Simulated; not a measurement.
# Zr₁₆S₄₇: single-point calculation (part 1 of 2)

Zr₁₆S₄₇ (defect cell, 63 atoms in the cell), computed with DFT PBE, scalar-relativistic, plane waves, PAW, spin-polarised.

The structure derives from a Materials Project entry.

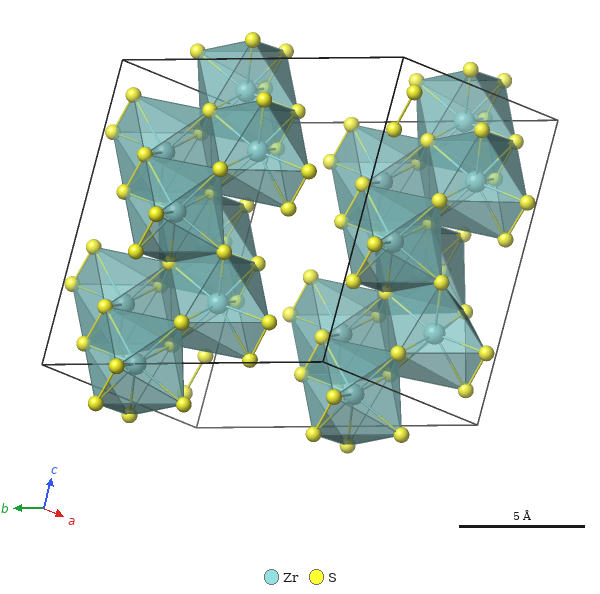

Figure 1. The structure (polyhedral view of the cell of the calculation, seen at an oblique angle; polyhedra are completed across the faces of the cell). An atom can appear more than once, as a periodic image.

Input file
```yaml
crystal:
  lattice:
    - [-3.990267, 3.651625, -9.120816]
    - [-6.366702, 3.651625, 9.120816]
    - [10.356969, 7.303249, 0.0]
  atoms:
    - { symbol: Zr, position: [0.7904349146, 0.4428299497, 0.2585730249] }
    - { symbol: Zr, position: [0.2909571871, 0.9420444969, 0.2577621026] }
    - { symbol: Zr, position: [0.0420087702, 0.6929810876, 0.5082567746] }
    - { symbol: Zr, position: [0.5411972497, 0.1934382092, 0.5075479618] }
    - { symbol: Zr, position: [0.2927126512, 0.9424387581, 0.7574499463] }
    - { symbol: Zr, position: [0.7920139244, 0.4426106118, 0.7585685194] }
    - { symbol: Zr, position: [0.5418254709, 0.1917758215, 0.0076991546] }
    - { symbol: Zr, position: [0.0417362689, 0.691874315, 0.0084969596] }
    - { symbol: Zr, position: [0.7055307572, 0.0596465148, 0.2394404438] }
    - { symbol: Zr, position: [0.2099326991, 0.5574397516, 0.2406756008] }
    - { symbol: Zr, position: [0.9581154285, 0.3129984542, 0.4919491585] }
    - { symbol: Zr, position: [0.4617091374, 0.8090045263, 0.4896186791] }
    - { symbol: Zr, position: [0.2098073528, 0.5592874907, 0.7402969468] }
    - { symbol: Zr, position: [0.7116021622, 0.0586288033, 0.7392669573] }
    - { symbol: Zr, position: [0.4595531451, 0.8089708747, 0.9903191391] }
    - { symbol: Zr, position: [0.9605158555, 0.3077203303, 0.9910342494] }
    - { symbol: S, position: [0.3802899772, 0.557500296, 0.405806777] }
    - { symbol: S, position: [0.1268924087, 0.3072860934, 0.6542395481] }
    - { symbol: S, position: [0.6344122586, 0.8082569085, 0.6523466409] }
    - { symbol: S, position: [0.3792047052, 0.5575519879, 0.9053628196] }
    - { symbol: S, position: [0.8795473385, 0.0565901012, 0.9049522922] }
    - { symbol: S, position: [0.6297252441, 0.8095291355, 0.1569132595] }
    - { symbol: S, position: [0.1255123694, 0.3056615761, 0.1584976514] }
    - { symbol: S, position: [0.6225400396, 0.4431992597, 0.0920605598] }
    - { symbol: S, position: [0.121183275, 0.9429816282, 0.0934148622] }
    - { symbol: S, position: [0.8727967055, 0.6941685144, 0.3425547567] }
    - { symbol: S, position: [0.3699532028, 0.1934515931, 0.3429227816] }
    - { symbol: S, position: [0.1236481851, 0.9444076864, 0.5922405187] }
    - { symbol: S, position: [0.6224042123, 0.4444592079, 0.5938864871] }
    - { symbol: S, position: [0.3739426161, 0.1938738372, 0.8420896056] }
    - { symbol: S, position: [0.8717827446, 0.6932920622, 0.8437695965] }
    - { symbol: S, position: [0.7821891381, 0.2262549598, 0.1229990055] }
    - { symbol: S, position: [0.2811312639, 0.7257634123, 0.1211377723] }
    - { symbol: S, position: [0.0298968143, 0.4745443792, 0.3710304319] }
    - { symbol: S, position: [0.5330543336, 0.9775293234, 0.3706549591] }
    - { symbol: S, position: [0.2817595866, 0.7263396217, 0.6202902304] }
    - { symbol: S, position: [0.7815874528, 0.2260955577, 0.6189085643] }
    - { symbol: S, position: [0.532168085, 0.9763560584, 0.8704314665] }
    - { symbol: S, position: [0.0312708585, 0.4758355382, 0.8711065659] }
    - { symbol: S, position: [0.7172218705, 0.2768037189, 0.3771703189] }
    - { symbol: S, position: [0.2213411725, 0.7741436989, 0.3774466952] }
    - { symbol: S, position: [0.9712446007, 0.5303919287, 0.6311931823] }
    - { symbol: S, position: [0.4719951265, 0.0246761492, 0.6270583154] }
    - { symbol: S, position: [0.2205416589, 0.774910117, 0.8774967167] }
    - { symbol: S, position: [0.7215651511, 0.2739817151, 0.877414738] }
    - { symbol: S, position: [0.4645841763, 0.023349846, 0.124452436] }
    - { symbol: S, position: [0.9706884181, 0.523756144, 0.1277779637] }
    - { symbol: S, position: [0.5199546049, 0.3428149249, 0.1918202274] }
    - { symbol: S, position: [0.0202237247, 0.8415594866, 0.1931070917] }
    - { symbol: S, position: [0.7710392383, 0.5944403337, 0.4430732657] }
    - { symbol: S, position: [0.2706817887, 0.0916276127, 0.4430628472] }
    - { symbol: S, position: [0.0216702679, 0.8442192269, 0.6922752704] }
    - { symbol: S, position: [0.5207194048, 0.3426290363, 0.6931550544] }
    - { symbol: S, position: [0.2713195318, 0.093406438, 0.9416778242] }
    - { symbol: S, position: [0.7702393396, 0.5920035882, 0.9433800775] }
    - { symbol: S, position: [0.9291773213, 0.1068968205, 0.3570287063] }
    - { symbol: S, position: [0.4813191846, 0.6571860145, 0.3050460145] }
    - { symbol: S, position: [0.2282124186, 0.4070085545, 0.554146592] }
    - { symbol: S, position: [0.7330081644, 0.9118289707, 0.552789266] }
    - { symbol: S, position: [0.4810752543, 0.6583053779, 0.8056082719] }
    - { symbol: S, position: [0.9826499715, 0.1581560921, 0.806149234] }
    - { symbol: S, position: [0.7312427113, 0.9102145415, 0.0574782112] }
    - { symbol: S, position: [0.2310001754, 0.4037553305, 0.0583168746] }
magnetization:
  spin_polarized: true
basis:
  ecutwfc: 420
  fft_grid_basis: typed
kpoints:
  mp_grid: { grid: [1, 1, 1] }
hamiltonian:
  xc: pbe
  pseudopotentials: { kind: paw }
scf:
  occupations: { method: gaussian, width: 0.05 }
  n_extra_bands: 23
output:
  forces: true
  stress: false
  eigenvalues: true
  bader: false
  write_density: false
  volumetric_format: npy
  populations: true
  band_densities:
    - { e_range: [-1.26, -0.65] }
    - { e_range: [0.65, 1.26] }
    - { e_range: [0.63, 0.69] }
    - { e_range: [0.87, 1.26] }
  dos:
    e_range: [-30, 8]
    de: 0.02
    method: { smearing: { sigma: 0.03, scheme: gaussian } }
    projected: { site_lists: { S: [S], Zr: [Zr] } }
checkpoint:
  read: start.run
  write: ck
  compress: false
  write_wavefunctions: false
  write_every: 100000
```

Run on 8 threads of Arm Neoverse V2, 24 GiB of memory available, shared host.

Launch command:
```bash
dft run input.yaml --threads 8 --pin off --max-ram 16384MiB --backend cpu --events-out ev --progress --plain --runs-dir out
```

What the program printed
```
Warning: checkpoint.read: spin seed differs: saved bfc5f63c3a62…, current 4c33a39904eb…; the loaded state replaces the seed-built initial guess (but the starting_ns of a DFT+U solve that opens without the state's occupation matrices), so the run may converge into the producing seed's basin, or, where the symmetry group that follows from this deck's starting moments and starting_ns does not hold the saved magnetisation, lose that magnetisation at its first build. Where atoms have moved since the state was saved, this difference can also decide whether moments are moved with them. A self-consistent run of this deck without the state starts from its starting moments and, under a DFT+U term, its starting_ns
scf.n_extra_bands = 23 over 237 filled bands (N_el = 474.0): the run solves 260 bands
Engine: dft, aarch64-unknown-linux-gnu
Pseudopotentials: kind: paw
Pseudopotential: Zr, paw, valence charge 12, recommended cutoff 420 eV (normal), Zr.paw
Pseudopotential: S, paw, valence charge 6, recommended cutoff 420 eV (normal), S.paw
Functional definition: PBE
  parameter kappa = 0.804
  parameter beta = 0.06672455060314922
  exchange = pbe_x(kappa = kappa, mu = beta*pi^2/3)
  correlation = pbe_c(beta = beta)
Crystal: 63 atoms, lattice volume = 1379.788 Å³
Basis set: ecut = 420 eV, 27007 PW (Γ), exchange–correlation on 144×160×180 points (8 copies of the dense FFT grid, shifted against one another)
Bands: 260, of which v1, the nominal top of the filled ones, is band 237 counted from 1 (236 counted from 0)
Symmetry: 1 space group operations
Space group: P1 (ITA 1), of the structure as read, at distance tolerance 1.1e-4 Å
k-points: 1
Non-local potential: Zr, projectors of the file, l = 0: 3, l = 1: 2, l = 2: 2, l = 3: 2
Non-local potential: S, projectors of the file, l = 0: 2, l = 1: 2, l = 2: 2
PAW form: soft (Blöchl's): semilocal exchange-correlation on the pseudo side does not see the compensation charge
PAW one-centre angular grid: Zr, 590 points (default); XC on 64 Gauss nodes
PAW one-centre angular grid: S, 110 points (default); XC on 64 Gauss nodes
Initial density: read from a saved state, or passed on in memory by an earlier SCF of this step, an earlier step, the calling program or the single point that the run made first
Stability of the state it starts from, as read at its close in the collinear treatment: not read negative (Ritz values of 1 − χ₀K, real part plus size of imaginary part, from 0.97 to 1.0, by its mixing steps under no symmetry); its run was given moments
Initial wavefunctions: pseudopotential atomic-orbital guess
Functional: x = pbe(κ = 0.804, μ = 0.2195149727645171), c = pbe(β = 0.06672455060314922)
iter 1 solved again at ethr=1.17e-7 eV; its pass at ethr=3.10e-3 eV (dr2=5.54e-4 eV) is discarded
SCF iter   1: F=—  HF=-109416.366476 eV  |F-HF|=—  |Δ(HF+E_count)|=         —  Δρ=9.06e-7 (↑9.06e-7 ↓9.05e-7)  dr2=8.80e-8  dr2_m=8.53e-13  M=0.000 μB ∫|m|=0.000 μB  β_m=0.30  ethr=1.17e-7  ⟨swp⟩=3.0  Hψ=3684  notcnv=0
eigensolver tolerance schedule: the retry pair's looser diagonalisation over-reported the residual by 6296.13 of it (diagonalisation noise at 0.31 of the residual, at the tolerance the schedule requests for it); recorded, not acted on — ethr = c·dr2/N_el stays at c = 1.0e-1
preconditioner: auto → Resta (q_TF=auto, 2.283 Å⁻¹)  ε∞=7.2  [insulator: Δε(μ)=1.323 eV  Ē_g=7.496 eV  σ=0.050 eV  W_gap=1.00  n_scr=284 (ndim 8)  ℏωp=18.6 eV  f_vac=0.035  D(μ)=0.00/eV (n_scr^D=0)  ε∞_Penn≈7.2]
spin=Collinear: Resta preconditioning applied to the charge; magnetization (m = ρ↑ − ρ↓) channel mixes plain (no charge-response kernel on spin).
SCF iter   2: F=—  HF=-109416.367609 eV  |F-HF|=—  |Δ(HF+E_count)|=   1.13e-3  Δρ=5.37e-7 (↑5.37e-7 ↓5.36e-7)  dr2=3.63e-8  dr2_m=3.84e-13  M=0.000 μB ∫|m|=0.000 μB  β_m=0.38  ethr=1.86e-11  ⟨swp⟩=11.0  Hψ=2294  notcnv=0
SCF iter   3: F=-109416.367609 eV  HF=-109416.367609 eV  |F-HF|=1.84e-8  |Δ(HF+E_count)|=   1.26e-8  Δρ=4.06e-7 (↑4.06e-7 ↓4.06e-7)  dr2=2.13e-8  dr2_m=1.86e-13  M=0.000 μB ∫|m|=0.000 μB  ethr=7.65e-12  ⟨swp⟩=1.0  Hψ=1048  notcnv=0
SCF 1 converged in 3 iterations: F = -109416.367609 eV  dr2 = 2.13e-8
  greatest PAW one-centre occupation: 0.995 electrons in one spin orbital (limit 2), on the Zr atom at site 10 (counted from 0), in its partial waves of l = 0
NSCF: frozen V_eff on 1 k-points
SCF converged after 3 iterations
Magnetization: 0.0000 μB (237.0000 up, 237.0000 down)
Absolute magnetization: 0.0000 μB (∫|ρ↑−ρ↓|, with the PAW one-centre terms)
Spin contamination: 0.0000 ħ² per cell (⟨S²⟩ above its minimum at these occupations)
Per-site moments (μB) at R_I (Å): [(-1.1860881881340225e-8, 1.076731367626954), (-8.425642591898263e-9, 1.0746667531366612), (-1.0273772278166444e-8, 1.0770330002123374), (-1.1682634012159734e-8, 1.0775600372413086), (-4.272439726508455e-9, 1.0783859023862585), (-9.340806439626643e-10, 1.0775480034150686), (-6.4269912668354514e-9, 1.0771051606452033), (-5.050374722944156e-9, 1.0776606089578775), (5.881806405494999e-8, 1.0107648642014082), (-2.473341108555773e-9, 1.0769605747913689), (6.258822683315737e-8, 1.0113370538131075), (-7.521459138103604e-9, 1.0759784294033963), (-1.3632407811282926e-8, 1.0758469136997386), (-1.1379172148323154e-9, 1.0774244696222113), (-1.3239601096437065e-8, 1.0765269812088119), (-1.7025562344620607e-9, 1.0766965823631476), (-1.6749919758696977e-9, 0.8585845222088506), (-3.5216853914387736e-9, 0.8563129667287582), (-1.5445075468070292e-8, 0.8598451495688019), (4.4393300648990045e-9, 0.8584819175519659), (-1.0101227772717048e-9, 0.8586412722888319), (-2.3591240257880604e-9, 0.8563545507474465), (-6.421362102612968e-10, 0.8597127028296375), (4.320266920164497e-9, 0.8587437946838952), (6.039496291458168e-9, 0.8584630318859843), (3.0073062898322873e-9, 0.8588782389013566), (2.8086923326475623e-9, 0.8586939344669766), (6.239544612632393e-10, 0.8583811917454645), (4.0270730031268845e-9, 0.8589376647862923), (3.456935536262858e-9, 0.8582943521421637), (2.1136144688871575e-9, 0.8587278768792316), (-1.650679688084784e-8, 1.082811760185725), (3.8983641240191e-9, 1.0778663916828044), (-1.339769966221636e-8, 1.0813554208876857), (-1.7700731085580686e-8, 1.0832302139792238), (8.435730185284435e-10, 1.0788116338760212), (-2.2755255619574842e-8, 1.08099091820185), (-1.548087367729993e-9, 1.0787604227438172), (4.318928167500924e-9, 1.0782299706336704), (-4.111462320332926e-8, 1.083802929042373), (-7.274363263375964e-10, 1.0789550702841109), (-1.9769937566415224e-8, 1.0758469136997386), (-3.1590321811479995e-9, 1.0776562939942729), (1.0987724776555913e-9, 1.0765269812088119), (-5.02440527792053e-9, 1.078509984138316), (-1.937786919696241e-8, 1.0770286792584736), (-2.772327753412836e-10, 1.0781779374503484), (4.705504898919372e-9, 0.8587437946838952), (2.519384098750929e-9, 0.8584630318859843), (6.582102646383673e-9, 0.8588782389013566), (5.961745523601188e-9, 0.8586939344669766), (6.132075045665148e-9, 0.8583811917454645), (3.7639581201885254e-9, 0.8589376647862923), (4.342436035573289e-9, 0.8582943521421637), (1.511475239510475e-9, 0.8587278768792316), (2.289403134610625e-8, 1.0107648642014082), (-7.609745952045266e-10, 0.8585845222088506), (-6.6509814130874425e-9, 0.8563129667287582), (5.510144926678743e-8, 0.8598451495688019), (6.567501225066969e-9, 0.8584819175519659), (-3.142229903118318e-9, 0.8586412722888319), (-3.3002738270617644e-9, 0.8563545507474465), (6.315654602523921e-9, 0.8597127028296375)]
Free energy (F): -109416.367609 eV
Harris-Foulkes:  -109416.367609 eV  (|F-HF|=1.84e-8)
Internal energy: -109416.367609 eV  (E = F + TS)
E sigma→0 (E₀):  -109416.367609 eV
Fermi energy:    7.412508 eV
--- Per-component energies (eV) ---
  E_band       = -2673.170489
  E_kinetic    = 10354.604300
  E_local      = -25903.203397  (includes V_loc(G=0)·N_el)
  E_nonlocal   = 2592.749959
  E_hartree    = 9486.121492
  E_xc         = -7167.880103
  E_vxc        = -7186.031667  (∫ρ·V_xc dr)
  E_paw        = -75466.787179  (= ΣΔE_a)
  E_vpaw       = -1503.530981  (= ΣTr[D̂ρ^β])
  E_aug_tail   = 0.000458  (compensation charges beyond the density's cutoff)
  E_ewald      = -23311.973139
  E_smearing   = -0.000000  (= −TS)
  E_closure    = -0.000000  (closes the sum)
  Σ components = -109416.367609   (vs F -109416.367609, Δ=0.00e0)
```

Run time: the run behind this (63 atoms in its input, 3 SCF iterations) needed 68 s of wall time on 8 threads of Arm Neoverse V2. The machine was shared, so the time is rough. The program was a development build.
